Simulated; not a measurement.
# SnSe2 (P-3m1): ε∞ along x against volume

The cell of SnSe2 (P-3m1) is scaled evenly and the response computed anew at each volume, on one mesh. The atoms keep their fractional positions. x, y and z are the Cartesian axes of the input cell.

It takes space group P-3m1 (No. 164, trigonal). The conventional cell has a = 3.811 Å, b = 3.811 Å, c = 6.136 Å, α = 90.00°, β = 90.00°, γ = 120.00°. Sn on site a has 6 Se at 2.68 Å as nearest neighbours. Se on site d is surrounded by 3 Sn at 2.68 Å.

Method: PBE, independent particles, k-mesh 9×9×4 with interpolation inside its cells, Gaussian parameter 0.1 eV.

Launch of the response step: `dft run input.yaml --threads 4 --pin off --max-ram 8192MiB --backend cpu --events-out ev --progress --plain --runs-dir out`. The series took 12.2 min in all, on 4 threads of AMD EPYC (Zen 3), on a shared host.

```
V/V₀  V (Å³, primitive cell)  ε∞ along x
0.94                   72.55           ?
0.96                   74.09      11.455
0.98                   75.63      11.571
1.00                   77.18      11.698
1.02                   78.72      11.839
1.04                   80.27      11.991
1.06                   81.81      12.157
```

For small changes the quantity should be close to linear in ln V.

Working, on the rows shown:

| x = ln(V/V₀) | y = ε∞ along x |
| --- | --- |
| -0.040822 | 11.455 |
| -0.0202027 | 11.571 |
| 0 | 11.698 |
| 0.0198026 | 11.839 |
| 0.0392207 | 11.991 |
| 0.0582689 | 12.157 |

Means: x̄ = 0.0093779, ȳ = 11.785. Σ(x − x̄)(y − ȳ) = 0.04861, Σ(x − x̄)² = 0.006873. Slope = 0.04861 / 0.006873 = 7.073; intercept = ȳ − slope · x̄ = 11.719. The line misses the rows shown by up to 0.026, in a bent pattern, so a parabola y = c₀ + c₁x + c₂x² is fitted. The sums Σx = 0.056267547, Σx² = 0.0074002587, Σx³ = 0.0001896628, Σx⁴ = 1.6991455e-05, Σy = 70.711, Σxy = 0.71173252 and Σx²y = 0.088175878 in the three normal equations give c₀ = 11.698, c₁ = 6.733, c₂ = 19.44; the parabola misses the rows by at most 0.001.

What does the fit predict for the withheld row, and how well does it do?

At x = -0.061875 the parabola gives y = 11.356. The run gave 11.353, so the extrapolation is off by 0.0029, 0.4 % of the range in the table.

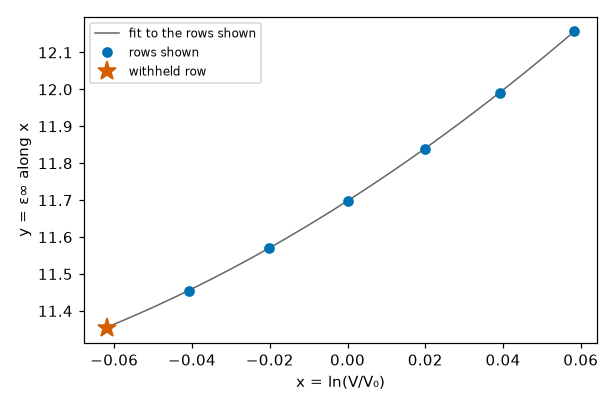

Between the rows on either side of x = 0 the slope is (11.839 − 11.571) / (0.019803 − (-0.020203)) = 6.699. So d ln ε∞/d ln V = +0.57 at V₀: ε∞ falls under slight compression. Excitons are left out and so are local fields; PBE gaps are as a rule too small. Spin-orbit coupling is left out.

[Logs are printed without paths, hosts, clocks, repeated set-up lines and the standing remarks that a program may print on its own settings, such as how far it seeks lower states.]
